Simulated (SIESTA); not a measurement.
# Energy of BaPbO₃ along an even scaling of the cell

System: BaPbO₃ (Pm-3m, 5 atoms in the cell).
Method: Kohn-Sham DFT of a periodic cell, PBEsol, PseudoDojo 0.4 standard, converted to PSML, no spin polarisation (SIESTA 5.4.2).

The 7 runs differ only in the geometry, by an even scaling of the cell at fixed fractional positions. The structure derives from a Materials Project entry.

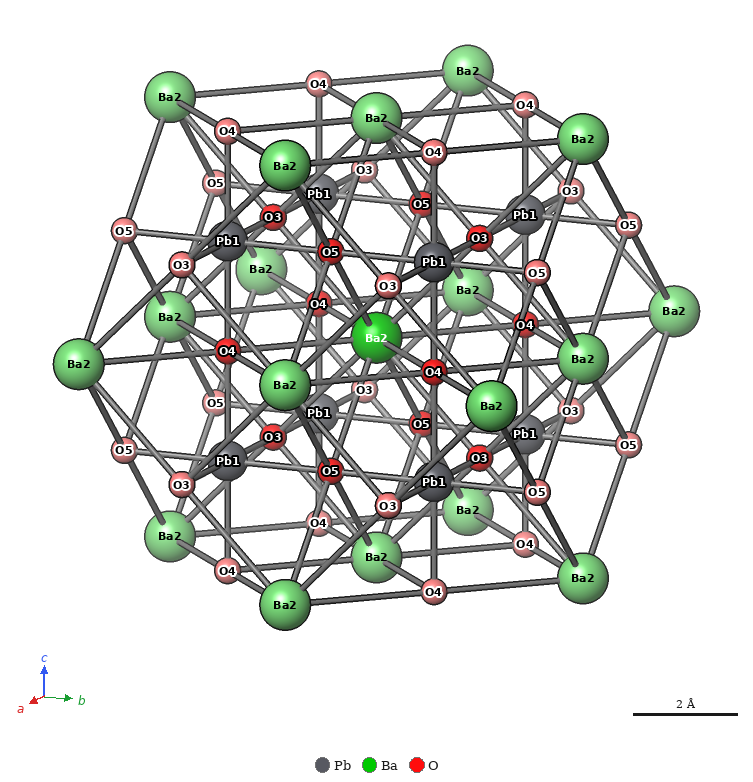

Figure 1. The structure of run 4 (ball-and-stick view of the cell of the calculation, seen slightly off an axis; neighbours outside the cell are drawn fainter; atoms are numbered from 1 in the order of the input). An atom can appear more than once, as a periodic image.

### Input of run 4
```
SystemName                      BaPbO3
SystemLabel                     BaPbO3
NumberOfSpecies                 3
NumberOfAtoms                   5
%block ChemicalSpeciesLabel
  1  82 Pb
  2  56 Ba
  3   8 O
%endblock ChemicalSpeciesLabel

LatticeConstant                 1.0 Ang
%block LatticeVectors
     4.3622210000     0.0000000000     0.0000000000
     0.0000000000     4.3622210000     0.0000000000
     0.0000000000     0.0000000000     4.3622210000
%endblock LatticeVectors
AtomicCoordinatesFormat         Fractional
%block AtomicCoordinatesAndAtomicSpecies
     0.0000000000     0.0000000000     0.0000000000  1  Pb
     0.5000000000     0.5000000000     0.5000000000  2  Ba
     0.5000000000     0.0000000000     0.0000000000  3  O
     0.0000000000     0.0000000000     0.5000000000  3  O
     0.0000000000     0.5000000000     0.0000000000  3  O
%endblock AtomicCoordinatesAndAtomicSpecies

%block kgrid.MonkhorstPack
    6   0   0  0.0
    0   6   0  0.0
    0   0   6  0.0
%endblock kgrid.MonkhorstPack
XC.Functional                   GGA
XC.Authors                      PBEsol
PAO.BasisSize                   DZP
PAO.EnergyShift                 0.003 Ry
Mesh.Cutoff                     800 Ry
OccupationFunction              FD
ElectronicTemperature           0.05 eV
MaxSCFIterations                120
SCF.MustConverge                false
SCF.Mixer.Method                Pulay
SCF.Mixer.Weight                0.25
SCF.Mixer.History               8
SCF.DM.Tolerance                5.0e-05
SCF.H.Tolerance                 1.0e-03 eV
WriteForces                     true
Charge.Mulliken                 end
Charge.Hirshfeld                end
Charge.Voronoi                  end
SaveRho                         true
SaveElectrostaticPotential      true
%block PAO.Basis
  Pb 4
  n=6 0 2
    6.155 0.000
  n=6 1 2
    8.826 0.000
  n=5 2 2
    4.164 0.000
  n=6 2 1
    8.826
  Ba 5
  n=5 0 2
    4.395 0.000
  n=6 0 2
    9.500 0.000
  n=5 1 2
    5.243 0.000
  n=6 1 1
    9.500
  n=5 2 1
    7.000
%endblock PAO.Basis
```

Command:
```bash
siesta < BaPbO3.fdf > BaPbO3.out 2>&1
```

Run 5 has the same physical settings and fractional positions; its lattice vectors (Å) are:
```
   4.391111    0.000000    0.000000
   0.000000    4.391111    0.000000
   0.000000    0.000000    4.391111
```

### Results, with one run withheld

| run | volume per atom (Å³) | free energy per atom, from the lowest run given (meV) | pressure (GPa) |
| --- | --- | --- | --- |
| 1 | 15.606 | 7.88 | 4.47 |
| 2 | 15.938 | 1.44 | 1.82 |
| 3 | 16.270 | 0.00 | −0.38 |
| 4 | 16.602 | 2.91 | −2.41 |
| 5 | 16.934 | ? | ? |
| 6 | 17.266 | 20.36 | −5.87 |
| 7 | 17.598 | 34.03 | −7.26 |

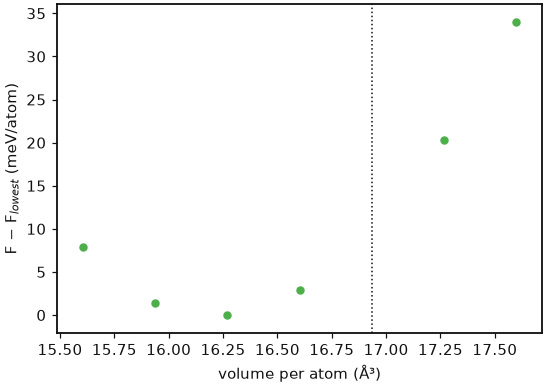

Figure 2. Free energy per atom of the runs given; the dotted line marks run 5.

Fit the runs given and predict run 5.

A cubic polynomial in V^(−2/3) (the Birch–Murnaghan form), fitted to the 6 runs given, misses them by at most 0.03 meV per atom. With x = V^(−2/3) − 0.15416 Å⁻², it reads F = 1.8294 − 1954.6 x + 4.9367e+05 x² + 5.8139e+05 x³ (meV per atom). At run 5 it gives 9.86 meV per atom, and the run itself gives 9.87. The slope of the fit gives a pressure −dF/dV of −4.23 GPa there, and the run prints −4.23 GPa. The fit has its minimum at 16.209 Å³ per atom, where V d²F/dV² gives 106 GPa: the bulk modulus at this level, since symmetry fixes the shape and the positions.

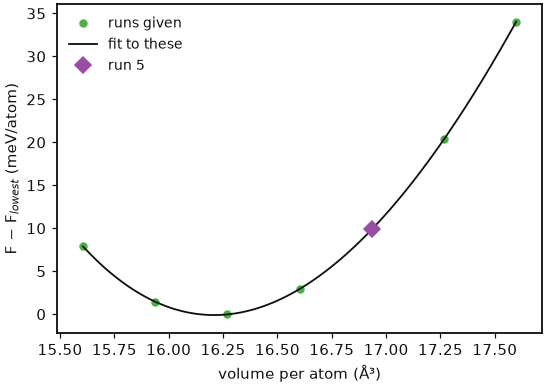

Figure 3. The fit and the withheld run.

### Some lines of the output (run 5)
```
[...]
outcell: Cell volume (Ang**3)        :     84.6688
stepf: Fermi-Dirac step function
siesta: Etot    =     -4015.987571
siesta: FreeEng =     -4015.989347
        iscf     Eharris(eV)        E_KS(eV)     FreeEng(eV)     dDmax    Ef(eV) dHmax(eV)
siesta: E_KS(eV) =            -4022.8269
siesta: E_KS - E_eggbox =     -4022.8269
siesta: Etot    =     -4022.826930
siesta: FreeEng =     -4022.836311
siesta:         Fermi =      -7.737172
siesta: Cell volume =         84.668753 Ang**3
    Orbital volume contribution        =           4.511534 eV
```

Notes: Points of doubt noted for this run: mulliken charges of long orbitals. Spin–orbit coupling is left out, which matters for Pb. With a small basis of atomic orbitals these values can differ much from converged plane-wave results.

Cost: 7 timed runs behind this (PBEsol single point; inputs of 5 atoms) took 1.9 to 2.5 min of wall time each (median 2.3 min), on one thread of Arm Neoverse V1. Launch command of the longest: `siesta BaPbO3.fdf > BaPbO3.out 2>&1`. The hosts were shared, so the times are rough.
